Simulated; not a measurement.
# Al$_{3}$GaN$_{4}$: geometry relaxation

Al$_{3}$GaN$_{4}$ (Pm, 8 atoms in the cell), computed with DFT LDA, scalar-relativistic, plane waves, PAW, no spin polarisation.

The structure derives from a Materials Project entry. It belongs to a series of runs on one base structure; here: cell and atoms relaxed tightly for response.

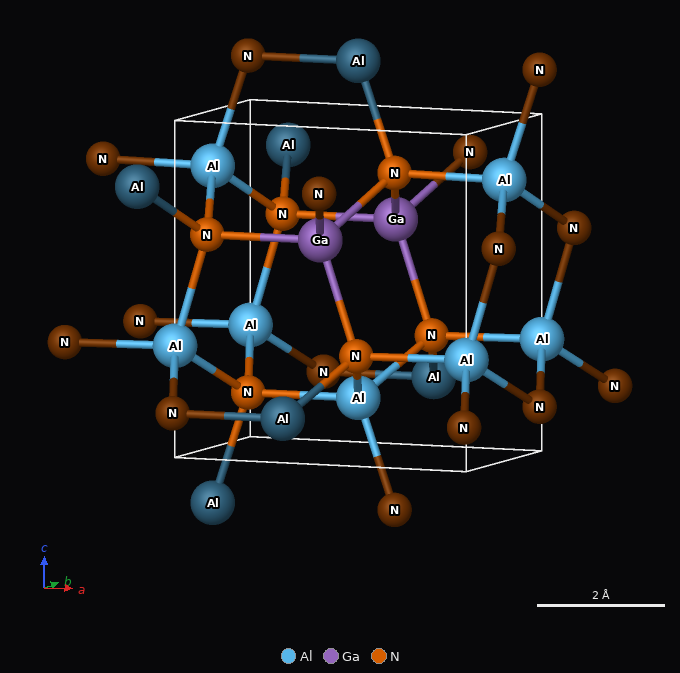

Figure 1. The input geometry (ball-and-stick view of the cell of the calculation, seen slightly off an axis; neighbours outside the cell are drawn fainter).

## Input file
```yaml
crystal:
  lattice:
    - [5.001881362, 0.0, 9.94853e-05]
    - [0.0, 3.1041516237, 0.0]
    - [-0.0032252481, 0.0, 5.3723544693]
  atoms:
    - { symbol: Al, position: [0.500309542, 0.5, 0.1673460892] }
    - { symbol: Al, position: [0.0008764991, 0.5, 0.8347693182] }
    - { symbol: Al, position: [0.0010864915, 0.0, 0.3317184175] }
    - { symbol: Ga, position: [0.4993095458, 0.0, 0.6662219583] }
    - { symbol: "N", position: [0.1115185392, 0.0, 0.6663488871] }
    - { symbol: "N", position: [0.1224313889, 0.5, 0.1671289816] }
    - { symbol: "N", position: [0.6249421241, 0.5, 0.8398843099] }
    - { symbol: "N", position: [0.6231248693, 0.0, 0.3265830383] }
basis:
  ecutwfc: 420
kpoints:
  mp_grid: { grid: [6, 8, 4] }
hamiltonian:
  xc: lda
scf:
  occupations: { method: fixed }
output:
  forces: true
  stress: true
  eigenvalues: true
relax:
  adjacent_minimum: "off"
  f_tol: 0.001
  max_steps: 60
  cell: { stress_tol: 0.01 }
```

Run on 4 threads of Intel Xeon @ 2.50GHz (Skylake/Cascade Lake), 189 GiB of memory available, shared host.

Run as:
```bash
dft run input.yaml --threads 4 --pin off --max-ram 12288MiB --backend cpu --events-out ev --progress --plain --runs-dir out
```

## Output
```
Engine: dft, x86_64-unknown-linux-gnu
Pseudopotentials: kind: paw
Pseudopotential: Al, paw, valence charge 3, recommended cutoff 420 eV (normal), Al.paw
Pseudopotential: Ga, paw, valence charge 13, recommended cutoff 420 eV (normal), Ga.paw
Pseudopotential: N, paw, valence charge 5, recommended cutoff 420 eV (normal), N.paw
Functional definition: SPW92
  exchange = slater_x
  correlation = pw_c
Crystal: 8 atoms, lattice volume = 83.414 Å³
Basis set: ecut = 420 eV, 1631 PW (Γ)
Bands: 29, of which v1, the nominal top of the filled ones, is band 21 counted from 1 (20 counted from 0)
Symmetry: 2 space group operations
Space group: Pm (ITA 6), of the structure as read, at distance tolerance 4.4e-5 Å
k-points: 70 of 192 (time reversal used)
Non-local potential: Al, projectors of the file, l = 0: 2, l = 1: 2, l = 2: 1
Non-local potential: Ga, projectors of the file, l = 0: 2, l = 1: 2, l = 2: 3, l = 3: 1
Non-local potential: N, projectors of the file, l = 0: 2, l = 1: 2, l = 2: 1
PAW form: soft (Blöchl's): semilocal exchange-correlation on the pseudo side does not see the compensation charge
PAW frozen core: Al, regenerated for the run's functional, and the local potential with it (the file was generated under x = pbe(κ = 0.804, μ = 0.2195149727645171), c = pbe(β = 0.06672455060314922))
PAW frozen core: Ga, regenerated for the run's functional, and the local potential with it (the file was generated under x = pbe(κ = 0.804, μ = 0.2195149727645171), c = pbe(β = 0.06672455060314922))
PAW frozen core: N, regenerated for the run's functional, and the local potential with it (the file was generated under x = pbe(κ = 0.804, μ = 0.2195149727645171), c = pbe(β = 0.06672455060314922))
PAW one-centre angular grid: Al, 110 points (default); XC on 64 Gauss nodes
PAW one-centre angular grid: Ga, 590 points (default); XC on 64 Gauss nodes
PAW one-centre angular grid: N, 110 points (default); XC on 64 Gauss nodes
Initial density: superposition of atomic densities (neutral atoms: chi_scale 0, normalization atom), corrected by the library's trained network
Initial wavefunctions: pseudopotential atomic-orbital guess
Functional: x = slater, c = lda
SCF iter   1: F=—  HF=-6751.663963 eV  |F-HF|=—  |Δ(HF+E_count)|=         —  Δρ=1.07e-2  dr2=1.02e-1  ethr=1.77e-3  ⟨swp⟩=4.4  Hψ=8003  notcnv=0  defer=380
preconditioner: auto → Resta (q_TF=auto, 2.433 Å⁻¹)  ε∞=4.2  [insulator: Δε(μ)=3.673 eV  Ē_g=14.760 eV  n_scr=20 (ndim 8)  ℏωp=26.3 eV  f_vac=0.000  ε∞_Penn≈4.2]
SCF iter   2: F=—  HF=-6751.634433 eV  |F-HF|=—  |Δ(HF+E_count)|=   2.95e-2  Δρ=3.37e-3  dr2=5.85e-3  ethr=2.43e-4  ⟨swp⟩=2.7  Hψ=3584  notcnv=0  defer=420
SCF iter   3: F=—  HF=-6751.632583 eV  |F-HF|=—  |Δ(HF+E_count)|=   1.85e-3  Δρ=1.49e-3  dr2=1.29e-3  ethr=1.39e-5  ⟨swp⟩=2.0  Hψ=1938  notcnv=0  defer=420
SCF iter   4: F=—  HF=-6751.632071 eV  |F-HF|=—  |Δ(HF+E_count)|=   5.12e-4  Δρ=1.68e-4  dr2=2.33e-5  ethr=3.08e-6  ⟨swp⟩=2.1  Hψ=2731  notcnv=0  defer=420
SCF iter   5: F=—  HF=-6751.632065 eV  |F-HF|=—  |Δ(HF+E_count)|=   5.86e-6  Δρ=1.19e-4  dr2=1.32e-5  ethr=5.54e-8  ⟨swp⟩=2.0  Hψ=3269  notcnv=0  defer=275
SCF iter   6: F=—  HF=-6751.632061 eV  |F-HF|=—  |Δ(HF+E_count)|=   3.65e-6  Δρ=1.81e-5  dr2=2.89e-7  ethr=3.15e-8  ⟨swp⟩=2.6  Hψ=3247  notcnv=0  defer=278
SCF iter   7: F=-6751.632061 eV  HF=-6751.632061 eV  |F-HF|=4.06e-8  |Δ(HF+E_count)|=   8.00e-8  Δρ=7.77e-6  dr2=4.20e-8  ethr=2.38e-10  ⟨swp⟩=10.7  Hψ=11002  notcnv=0
SCF 1 converged in 7 iterations: F = -6751.632061 eV  dr2 = 4.20e-8
  greatest PAW one-centre occupation: 0.996 electrons in one spin orbital (limit 2), on the Ga atom at site 3 (counted from 0), in its partial waves of l = 2
relax step   1: F+E_penalty+E_count = -6751.63206117 eV  Δ(F+E_penalty+E_count) = +0.000e0 eV  max|allowed force component| = 7.157e-4 eV/Å  Δτ_max = 0.0000 Å  P = -0.004 GPa  Ω = 83.414 Å³  (7 SCF iters, dr2 threshold 1.00e-7 eV, accepted)
Initial density: handed on by an earlier stage of this run
Initial wavefunctions: pseudopotential atomic-orbital guess (no wavefunctions were taken with the density)
iter 1 solved again at ethr=2.77e-8 eV; its pass at ethr=3.10e-3 eV (dr2=1.16e-5 eV) is discarded
SCF iter   1: F=—  HF=-6751.632062 eV  |F-HF|=—  |Δ(HF+E_count)|=         —  Δρ=7.74e-6  dr2=4.17e-8  ethr=2.77e-8  ⟨swp⟩=3.1  Hψ=13462  notcnv=0  defer=415
preconditioner: auto → Resta (q_TF=auto, 2.433 Å⁻¹)  ε∞=4.2  [insulator: Δε(μ)=3.767 eV  Ē_g=14.793 eV  n_scr=20 (ndim 8)  ℏωp=26.3 eV  f_vac=0.000  ε∞_Penn≈4.2]
SCF iter   2: F=—  HF=-6751.632061 eV  |F-HF|=—  |Δ(HF+E_count)|=   3.19e-7  Δρ=2.22e-6  dr2=6.14e-9  ethr=9.94e-11  ⟨swp⟩=2.0  Hψ=3252  notcnv=0  defer=369
SCF iter   3: F=—  HF=-6751.632061 eV  |F-HF|=—  |Δ(HF+E_count)|=   1.11e-9  Δρ=1.53e-6  dr2=2.62e-9  ethr=1.46e-11  ⟨swp⟩=3.0  Hψ=3404  notcnv=0  defer=369
SCF iter   4: F=—  HF=-6751.632061 eV  |F-HF|=—  |Δ(HF+E_count)|=  4.53e-10  Δρ=8.55e-7  dr2=6.96e-10  ethr=6.23e-12  ⟨swp⟩=2.1  Hψ=2955  notcnv=0  defer=369
SCF iter   5: F=—  HF=-6751.632061 eV  |F-HF|=—  |Δ(HF+E_count)|=  2.56e-10  Δρ=1.54e-7  dr2=2.72e-11  ethr=1.66e-12  ⟨swp⟩=2.0  Hψ=3011  notcnv=0  defer=369
SCF iter   6: F=-6751.632061 eV  HF=-6751.632061 eV  |F-HF|=1.82e-12  |Δ(HF+E_count)|=  8.19e-12  Δρ=4.70e-8  dr2=2.01e-12  ethr=1.00e-12  ⟨swp⟩=10.8  Hψ=12268  notcnv=0
SCF 2 converged in 6 iterations: F = -6751.632061 eV  dr2 = 2.01e-12
relax step   2: F+E_penalty+E_count = -6751.63206120 eV  Δ(F+E_penalty+E_count) = -2.523e-8 eV  max|allowed force component| = 5.640e-4 eV/Å  Δτ_max = 0.0000 Å  P = -0.004 GPa  Ω = 83.414 Å³  stress off target by 7.10e-3 GPa  SCF on the basis re-selected at this cell (its energy is not comparable with the rows above)  (6 SCF iters)
```

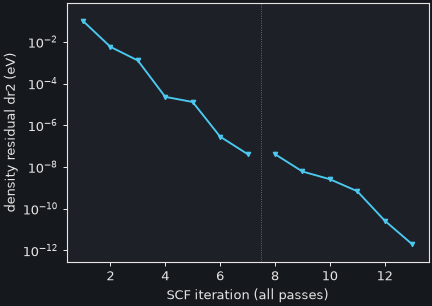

Figure 2. Convergence of the self-consistent field: density residual dr2 against the SCF iteration. The dotted lines part the SCF passes of the relaxation: geometry steps, rejected trials and re-solves on a re-selected basis. The passes take 7 and 6 iterations.

```
basis re-selected at this cell: Δ(F+E_penalty+E_count) = -2.523e-8 eV, ΔP = +0.000 GPa vs the last step (what re-selecting the basis moved, of the pressure what is left beyond the Pulay correction that the steps carried, after the strain that the cell walked since its last selection, with what the two solves' SCF thresholds leave and, on support functions, any second-order correction that the steps lacked; it is no measure of the basis error at this ecutwfc). This SCF's stress stands 7.10e-3 GPa from its target on what of the cell is left free (relax.cell.stress_tol is 1.00e-2 GPa) and its largest allowed force component is 5.64e-4 eV/Å (relax.f_tol is 1.00e-3 eV/Å): within both
SCF converged after 6 iterations
Free energy (F): -6751.632061 eV
Harris-Foulkes:  -6751.632061 eV  (|F-HF|=1.82e-12)
Internal energy: -6751.632061 eV  (E = F + TS)
E sigma→0 (E₀):  -6751.632061 eV
Fermi energy:    7.764965 eV
--- Per-component energies (eV) ---
  E_band       = 24.916827
  E_kinetic    = 727.178053
  E_local      = -3155.670764  (includes V_loc(G=0)·N_el)
  E_nonlocal   = 650.786976
  E_hartree    = 1388.187930
  E_xc         = -430.701394
  E_vxc        = -458.339490  (∫ρ·V_xc dr)
  E_paw        = -3721.515954  (= ΣΔE_a)
  E_vpaw       = -515.414052  (= ΣTr[D̂ρ^β])
  E_aug_tail   = 0.000216  (compensation charges beyond the density's cutoff)
  E_ewald      = -2212.112931
  E_core_change = 2.215806  (= ΣΔE_core)
  E_smearing   = -0.000000  (= −TS)
  E_closure    = -0.000000  (closes the sum)
  Σ components = -6751.632061   (vs F -6751.632061, Δ=0.00e0)
--- Forces (eV/Å), atoms counted from 1 ---
  atom   1  Al    -0.00056181     0.00000000     0.00019375
  atom   2  Al     0.00006450     0.00000000    -0.00012545
  atom   3  Al    -0.00017565     0.00000000    -0.00011833
  atom   4  Ga    -0.00010492     0.00000000    -0.00009754
  atom   5  N     -0.00007505     0.00000000    -0.00001664
  atom   6  N      0.00042261     0.00000000     0.00030917
  atom   7  N      0.00022336    -0.00000000    -0.00031377
  atom   8  N      0.00022477    -0.00000000     0.00015405
  max |Σ_I F_I| component: 1.78e-5 eV/Å
--- Stress (GPa, compression-positive) ---
        0.001310       0.000000      -0.000235
        0.000000      -0.006779       0.000000
       -0.000236       0.000000      -0.007092
  P = ⅓ Tr σ = -0.0042 GPa (-0.042 kbar)
--- Band table (eV; the first three rows and the last of 70) ---
  k-point 0: bands = ["-7.6068", "-6.2721", "-6.2104", "-5.2298", "-5.1697", "-5.1216", "-5.0459", "-4.2632", "-3.8918", "1.3085", "1.9939", "3.3190", "4.1470", "5.4932", "5.8246", "6.8328", "6.8658", "7.0079", "7.6769", "7.7549", "7.7650", "11.5320", "13.2651", "13.7030", "13.9146", "15.5339", "17.7568", "18.1373", "18.3256"]
  k-point 1: bands = ["-7.4179", "-6.4315", "-6.1558", "-5.3989", "-5.2301", "-5.1364", "-5.0460", "-4.3223", "-3.8422", "1.5666", "2.5451", "3.3577", "3.9140", "5.6534", "5.9581", "6.4798", "6.5992", "6.8080", "7.0819", "7.6612", "7.6794", "12.3721", "13.6152", "14.0939", "14.5789", "15.5082", "17.2592", "17.5885", "18.0068"]
  k-point 2: bands = ["-7.0130", "-6.8144", "-6.1265", "-5.5926", "-5.2304", "-5.1423", "-5.0460", "-4.2806", "-3.9032", "2.1253", "2.4597", "3.9253", "4.2765", "5.0514", "5.4797", "6.0091", "6.1674", "7.1822", "7.2079", "7.3564", "7.5552", "13.4476", "13.7258", "14.8236", "15.2414", "15.6120", "15.9738", "17.0354", "17.8043"]
  k-point 69: bands = ["-6.4200", "-5.9413", "-5.7486", "-5.1902", "-5.0839", "-4.9688", "-4.4562", "-4.2780", "-3.7259", "1.1673", "1.9342", "2.0023", "2.1645", "6.1014", "6.1138", "6.1309", "6.1382", "6.2216", "6.3134", "6.3303", "6.5541", "12.5262", "12.9297", "12.9924", "13.0120", "15.6276", "16.7599", "16.8027", "17.3148"]
--- Relaxed structure (1 steps of the walk, 1 accepted, 1 SCFs on fresh bases) ---
  F+E_penalty+E_count = -6751.63206120 eV   max|allowed force component| = 5.640e-4 eV/Å   (the final SCF, on the basis selected at the relaxed cell)
  cell:  # Å, volume = 83.4144 Å³
    - [5.001881362, 0.0, 9.94853e-5]
    - [0.0, 3.1041516237, 0.0]
    - [-0.0032252481, 0.0, 5.3723544693]
  atoms:
    - { symbol: Al, position: [0.500309542, 0.4999999999999999, 0.16734608919999996] }
    - { symbol: Al, position: [0.0008764991, 0.4999999999999999, 0.8347693182] }
    - { symbol: Al, position: [0.0010864914999999997, 0.0, 0.33171841749999986] }
    - { symbol: Ga, position: [0.4993095457999999, 0.0, 0.6662219582999999] }
    - { symbol: N, position: [0.1115185392, 0.0, 0.6663488870999998] }
    - { symbol: N, position: [0.12243138889999997, 0.4999999999999999, 0.1671289816] }
    - { symbol: N, position: [0.6249421241, 0.4999999999999999, 0.8398843098999996] }
    - { symbol: N, position: [0.6231248693000001, 0.0, 0.3265830382999999] }
```

## Trajectory as extended XYZ (Å, eV, eV/Å), 2 frames, from step=1 to step=2
```
8
Lattice="5.0019 0.0000 0.0001 0.0000 3.1042 0.0000 -0.0032 0.0000 5.3724" Properties=species:S:1:pos:R:3:forces:R:3 step=1 energy=-6751.63206 pressure_GPa=-0.00
Al    2.5019    1.5521    0.8991   -0.0007   0.0000   0.0002
Al    0.0017    1.5521    4.4847    0.0001   0.0000   0.0000
Al    0.0044    0.0000    1.7821   -0.0001   0.0000  -0.0002
Ga    2.4953    0.0000    3.5792   -0.0001   0.0000  -0.0001
N     0.5557    0.0000    3.5799   -0.0001   0.0000   0.0000
N     0.6118    1.5521    0.8979    0.0004   0.0000   0.0003
N     3.1232    1.5521    4.5122    0.0002   0.0000  -0.0003
N     3.1157    0.0000    1.7546    0.0002   0.0000   0.0001
8
Lattice="5.0019 0.0000 0.0001 0.0000 3.1042 0.0000 -0.0032 0.0000 5.3724" Properties=species:S:1:pos:R:3:forces:R:3 step=2 energy=-6751.63206 pressure_GPa=-0.00
Al    2.5019    1.5521    0.8991   -0.0006   0.0000   0.0002
Al    0.0017    1.5521    4.4847    0.0001   0.0000  -0.0001
Al    0.0044    0.0000    1.7821   -0.0002   0.0000  -0.0001
Ga    2.4953    0.0000    3.5792   -0.0001   0.0000  -0.0001
N     0.5557    0.0000    3.5799   -0.0001   0.0000   0.0000
N     0.6118    1.5521    0.8979    0.0004   0.0000   0.0003
N     3.1232    1.5521    4.5122    0.0002   0.0000  -0.0003
N     3.1157    0.0000    1.7546    0.0002   0.0000   0.0002
```

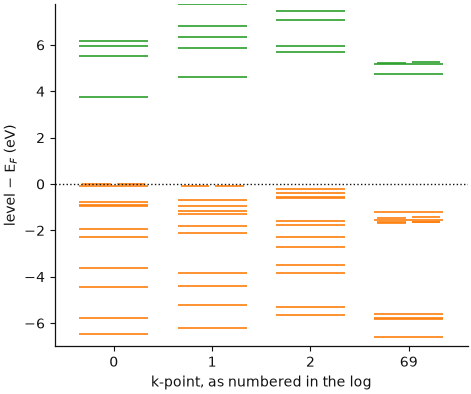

Figure 3. Kohn–Sham levels near the Fermi level (dotted) at the few k-points that the log prints; levels within 0.02 eV of each other stand side by side. Among these points the highest filled and lowest empty levels are 3.77 eV apart, which is the gap on the mesh.

## Summary

```csv
quantity,value
outcome,converged
space group (tolerance 0.01 Å),Pm (6)
electrons treated,42
free energy,−6751.6321 eV
Fermi energy,7.765 eV
gap on the k-point mesh,3.77 eV
pressure,0.00 GPa
final volume,83.41 Å³
largest force (length of the vector) at the end,0.001 eV/Å
final cell,"a = 5.002 Å, b = 3.104 Å, c = 5.372 Å, α = 90.00°, β = 90.03°, γ = 90.00°"
wall time,18 s (CPU time 68 s)
peak memory,0.48 GiB
```
